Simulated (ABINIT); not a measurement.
# G0W0 calculation of ZrPbO₃ (part 1 of 3)

- system: ZrPbO₃ (Pm-3m, 5 atoms in the cell)
- method: Kohn-Sham DFT of a periodic cell, PBEsol, PseudoDojo NC SR PBEsol v0.4.1 standard, G0W0, no spin polarisation (ABINIT 10.8.3)

The structure derives from a Materials Project entry.

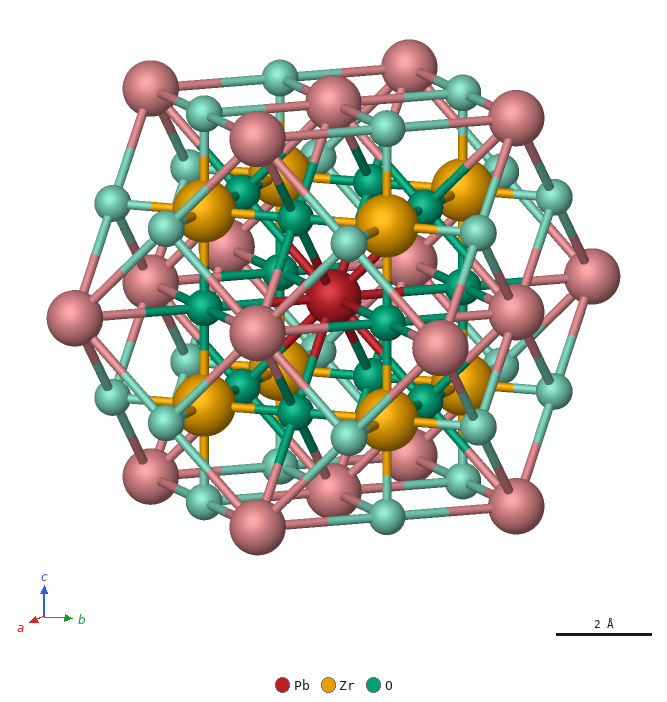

Fig. 1: The input geometry (ball-and-stick view of the cell of the calculation, seen slightly off an axis; neighbours outside the cell are drawn fainter). An atom can appear more than once, as a periodic image.

**Input**
```
# Datasets
ndtset 4

# Pseudopotentials
pp_dirpath "./"
pseudos "Pb.upf, Zr.upf, O.upf"

# Structure
acell 3*1.0
rprim
     7.9537306469     0.0000000000     0.0000000000
     0.0000000000     7.9537306469     0.0000000000
     0.0000000000     0.0000000000     7.9537306469
ntypat 3
znucl 82 40 8
natom 5
typat 1 2 3 3 3
xred
            1/2            1/2            1/2
            0.0            0.0            0.0
            0.0            1/2            0.0
            0.0            0.0            1/2
            1/2            0.0            0.0

# Plane-wave basis
ecut 36.0

# k points
kptopt 1
ngkpt 4 4 4
nshiftk 1
shiftk 0.0 0.0 0.0
istwfk *1

# Exchange and correlation
ixc -116133

# Bands and occupations
occopt 1

# SCF cycle
nstep 80
diemac 6.0

# Output
iomode 3
prteig 0
prtebands 0

# Dataset 1: ground state
nband1 22
tolvrs1 1.0e-12
prtden1 1
prtwf1 0

# Dataset 2: empty bands at fixed density
iscf2 -2
getden2 1
nband2 166
nbdbuf2 14
tolwfr2 1.0e-12
nstep2 120
prtden2 0

# Dataset 3: screening
optdriver3 3
getwfk3 2
nband3 152
ecuteps3 6.5
ecutwfn3 22.0
inclvkb3 2
ppmodel3 1
gwcomp3 1
gwencomp3 2.0

# Dataset 4: self-energy
optdriver4 4
getwfk4 2
nband4 152
ecuteps4 6.5
ecutsigx4 36.0
ecutwfn4 36.0
symsigma4 1
getscr4 3
ppmodel4 1
gw_qprange4 0
gwcomp4 1
gwencomp4 2.0
```

Launched with:
```bash
mpirun --bind-to none -np 4 abinit run.abi > log 2>&1
```

**What the program printed**
```
.Version 10.8.3 of ABINIT
 DATASET    1 : space group Pm -3 m (#221); Bravais cP (primitive cubic)
================================================================================
 Values of the parameters that define the memory need for DATASET  1.
     intxc =       0    ionmov =       0      iscf =       7    lmnmax =       6
     lnmax =       6     mgfft =      45  mpssoang =       3    mqgrid =    3001
     natom =       5  nloc_mem =       1    nspden =       1   nspinor =       1
    nsppol =       1      nsym =      48    n1xccc =    2501    ntypat =       3
    occopt =       1   xclevel =       2
       mpw =        5232          nfft =       91125          nkpt =          10
================================================================================
================================================================================

 DATASET    2 : space group Pm -3 m (#221); Bravais cP (primitive cubic)
================================================================================
 Values of the parameters that define the memory need for DATASET  2.
     intxc =       0    ionmov =       0      iscf =      -2    lmnmax =       6
     lnmax =       6     mgfft =      45  mpssoang =       3    mqgrid =    3001
     natom =       5  nloc_mem =       1    nspden =       1   nspinor =       1
    nsppol =       1      nsym =      48    n1xccc =    2501    ntypat =       3
    occopt =       1   xclevel =       2
       mpw =        5232          nfft =       91125          nkpt =          10
================================================================================
================================================================================

 DATASET    3 : space group Pm -3 m (#221); Bravais cP (primitive cubic)
================================================================================
 Values of the parameters that define the memory need for DATASET  3.
     intxc =       0    ionmov =       0      iscf =       7    lmnmax =       6
     lnmax =       6     mgfft =      36  mpssoang =       3    mqgrid =    3001
     natom =       5  nloc_mem =       1    nspden =       1   nspinor =       1
    nsppol =       1      nsym =      48    n1xccc =    2501    ntypat =       3
    occopt =       1   xclevel =       2
       mpw =        2517          nfft =       46656          nkpt =          10
================================================================================
================================================================================

 DATASET    4 : space group Pm -3 m (#221); Bravais cP (primitive cubic)
================================================================================
 Values of the parameters that define the memory need for DATASET  4.
     intxc =       0    ionmov =       0      iscf =       7    lmnmax =       6
     lnmax =       6     mgfft =      45  mpssoang =       3    mqgrid =    3001
     natom =       5  nloc_mem =       1    nspden =       1   nspinor =       1
    nsppol =       1      nsym =      48    n1xccc =    2501    ntypat =       3
    occopt =       1   xclevel =       2
       mpw =        5232          nfft =       91125          nkpt =          10
================================================================================
================================================================================

--------------------------------------------------------------------------------
------------- Echo of variables that govern the present computation ------------
--------------------------------------------------------------------------------
 -outvars: echo values of preprocessed input variables --------
            acell      1.0000000000E+00  1.0000000000E+00  1.0000000000E+00 Bohr
              amu      2.07200000E+02  9.12240000E+01  1.59994000E+01
           diemac      6.00000000E+00
             ecut1     3.60000000E+01 Hartree
             ecut2     3.60000000E+01 Hartree
             ecut3     2.20000000E+01 Hartree
             ecut4     3.60000000E+01 Hartree
          ecuteps1     0.00000000E+00 Hartree
          ecuteps2     0.00000000E+00 Hartree
          ecuteps3     6.50000000E+00 Hartree
          ecuteps4     6.50000000E+00 Hartree
         ecutsigx1     0.00000000E+00 Hartree
         ecutsigx2     0.00000000E+00 Hartree
         ecutsigx3     0.00000000E+00 Hartree
         ecutsigx4     3.60000000E+01 Hartree
          ecutwfn1     0.00000000E+00 Hartree
          ecutwfn2     0.00000000E+00 Hartree
          ecutwfn3     2.20000000E+01 Hartree
          ecutwfn4     3.60000000E+01 Hartree
           getden1          0
           getden2          1
           getden3          0
           getden4          0
           getscr1          0
           getscr2          0
           getscr3          0
           getscr4          3
           getwfk1          0
           getwfk2          0
           getwfk3          2
           getwfk4          2
           gwcomp1          0
           gwcomp2          0
           gwcomp3          1
           gwcomp4          1
             iscf1          7
             iscf2         -2
             iscf3          7
             iscf4          7
              ixc     -116133
           jdtset        1    2    3    4
         kptrlatt        4    0    0      0    4    0      0    0    4
          kptrlen      3.18149226E+01
            natom           5
            nband1         22
            nband2        166
            nband3        152
            nband4        152
           nbdbuf1          0
           nbdbuf2         14
           nbdbuf3          0
           nbdbuf4          0
           ndtset           4
            ngfft1         45      45      45
            ngfft2         45      45      45
            ngfft3         36      36      36
            ngfft4         45      45      45
             nkpt          10
           npweps1          0
           npweps2          0
           npweps3        389
           npweps4        389
          npwsigx1          0
          npwsigx2          0
          npwsigx3          0
          npwsigx4       5185
            nstep1         80
            nstep2        120
            nstep3         80
            nstep4         80
             nsym          48
           ntypat           3
        optdriver1          0
        optdriver2          0
        optdriver3          3
        optdriver4          4
           prtden1          1
           prtden2          0
           prtden3          1
           prtden4          1
        prtebands           0
           prteig           0
            prtwf1          0
            prtwf2          1
            prtwf3          1
            prtwf4          1
            rprim      7.9537306469E+00  0.0000000000E+00  0.0000000000E+00
                       0.0000000000E+00  7.9537306469E+00  0.0000000000E+00
                       0.0000000000E+00  0.0000000000E+00  7.9537306469E+00
          spgroup         221
           tolvrs1     1.00000000E-12
           tolvrs2     0.00000000E+00
           tolvrs3     0.00000000E+00
           tolvrs4     0.00000000E+00
           tolwfr1     0.00000000E+00
           tolwfr2     1.00000000E-12
           tolwfr3     0.00000000E+00
           tolwfr4     0.00000000E+00
            typat      1  2  3  3  3
           xangst      2.1044664986E+00  2.1044664986E+00  2.1044664986E+00
                       0.0000000000E+00  0.0000000000E+00  0.0000000000E+00
                       0.0000000000E+00  2.1044664986E+00  0.0000000000E+00
                       0.0000000000E+00  0.0000000000E+00  2.1044664986E+00
                       2.1044664986E+00  0.0000000000E+00  0.0000000000E+00
            xcart      3.9768653235E+00  3.9768653235E+00  3.9768653235E+00
                       0.0000000000E+00  0.0000000000E+00  0.0000000000E+00
                       0.0000000000E+00  3.9768653235E+00  0.0000000000E+00
                       0.0000000000E+00  0.0000000000E+00  3.9768653235E+00
                       3.9768653235E+00  0.0000000000E+00  0.0000000000E+00
             xred      5.0000000000E-01  5.0000000000E-01  5.0000000000E-01
                       0.0000000000E+00  0.0000000000E+00  0.0000000000E+00
                       0.0000000000E+00  5.0000000000E-01  0.0000000000E+00
                       0.0000000000E+00  0.0000000000E+00  5.0000000000E-01
                       5.0000000000E-01  0.0000000000E+00  0.0000000000E+00
            znucl       82.00000   40.00000    8.00000

================================================================================

 chkinp: Checking input parameters for consistency, jdtset=   1.

 chkinp: Checking input parameters for consistency, jdtset=   2.

 chkinp: Checking input parameters for consistency, jdtset=   3.

 chkinp: Checking input parameters for consistency, jdtset=   4.

================================================================================
== DATASET  1 ==================================================================

--- !DatasetInfo
iteration_state: {dtset: 1, }
dimensions: {natom: 5, nkpt: 10, mband: 22, nsppol: 1, nspinor: 1, nspden: 1, mpw: 5232, }
cutoff_energies: {ecut:  36.0, pawecutdg:  -1.0, }
electrons: {nelect:   4.40000000E+01, charge:   0.00000000E+00, occopt:   1.00000000E+00, tsmear:   1.00000000E-02, }
meta: {optdriver: 0, ionmov: 0, optcell: 0, iscf: 7, paral_kgb: 0, }
...

 Real(R)+Recip(G) space primitive vectors, cartesian coordinates (Bohr,Bohr^-1):
 R(1)=  7.9537306  0.0000000  0.0000000  G(1)=  0.1257272  0.0000000  0.0000000
 R(2)=  0.0000000  7.9537306  0.0000000  G(2)=  0.0000000  0.1257272  0.0000000
 R(3)=  0.0000000  0.0000000  7.9537306  G(3)=  0.0000000  0.0000000  0.1257272
 Unit cell volume ucvol=  5.0316757E+02 bohr^3
 Angles (23,13,12)=  9.00000000E+01  9.00000000E+01  9.00000000E+01 degrees

 getcut: wavevector=  0.0000  0.0000  0.0000  ngfft=  45  45  45
         ecut(hartree)=     36.000   => boxcut(ratio)=   2.04817

--- Pseudopotential description ------------------------------------------------
- pspini: atom type   1  psp file is ./Pb.upf
  82.00000  14.00000  180301                  znucl, zion, pspdat
12 -116133 2 -1 1678                          pspcod,pspxc,lmax,lloc,mmax
     nproj     2     2     2

- pspini: atom type   2  psp file is ./Zr.upf
  40.00000  12.00000  180301                  znucl, zion, pspdat
12 -116133 2 -1 1604                          pspcod,pspxc,lmax,lloc,mmax
     nproj     2     2     2

- pspini: atom type   3  psp file is ./O.upf
   8.00000   6.00000  180301                  znucl, zion, pspdat
12 -116133 2 -1 936                           pspcod,pspxc,lmax,lloc,mmax
     nproj     2     2     1

   3.60366853E+03                                ecore*ucvol(ha*bohr**3)
--------------------------------------------------------------------------------

================================================================================

--- !BeginCycle
iteration_state: {dtset: 1, }
solver: {iscf: 7, nstep: 80, nline: 4, wfoptalg: 0, }
tolerances: {tolvrs: 1.00E-12, }
...

     iter   Etot(hartree)      deltaE(h)  residm     vres2
 ETOT  1  -169.63068058457    -1.696E+02 1.793E-01 4.156E+02
 ETOT  2  -170.51051440295    -8.798E-01 4.263E-02 7.647E+01
 ETOT  3  -170.52421426311    -1.370E-02 2.430E-03 3.861E+00
 ETOT  4  -170.52272919104     1.485E-03 4.057E-04 1.218E+01
 ETOT  5  -170.52635233170    -3.623E-03 5.244E-05 2.095E-02
 ETOT  6  -170.52637581379    -2.348E-05 2.289E-05 5.111E-02
 ETOT  7  -170.52636224416     1.357E-05 1.693E-06 9.960E-02
 ETOT  8  -170.52639084427    -2.860E-05 6.133E-07 8.337E-04
 ETOT  9  -170.52639108486    -2.406E-07 1.389E-07 1.816E-04
 ETOT 10  -170.52639113208    -4.722E-08 2.721E-08 3.658E-06
 ETOT 11  -170.52639113494    -2.864E-09 5.848E-09 3.706E-07
 ETOT 12  -170.52639113556    -6.142E-10 1.134E-09 2.842E-08
 ETOT 13  -170.52639113563    -7.648E-11 2.499E-10 2.410E-08
 ETOT 14  -170.52639113567    -3.052E-11 4.654E-11 2.959E-09
 ETOT 15  -170.52639113568    -1.202E-11 1.080E-11 4.562E-10
 ETOT 16  -170.52639113567     4.803E-12 1.122E-12 5.829E-11
 ETOT 17  -170.52639113567     3.212E-12 3.580E-13 2.177E-12
 ETOT 18  -170.52639113567    -2.274E-13 5.894E-14 2.301E-13

 At SCF step   18       vres2   =  2.30E-13 < tolvrs=  1.00E-12 =>converged.

 Cartesian components of stress tensor (hartree/bohr^3)
  sigma(1 1)=  2.77746762E-04  sigma(3 2)=  0.00000000E+00
  sigma(2 2)=  2.77746762E-04  sigma(3 1)=  0.00000000E+00
  sigma(3 3)=  2.77746762E-04  sigma(2 1)=  0.00000000E+00
```

Run time: the ABINIT run behind this (5 atoms in its input) took 5.4 min on 4 MPI ranks of Intel Xeon Platinum 8488C (Sapphire Rapids). The host was shared with other jobs, which can slow a run.
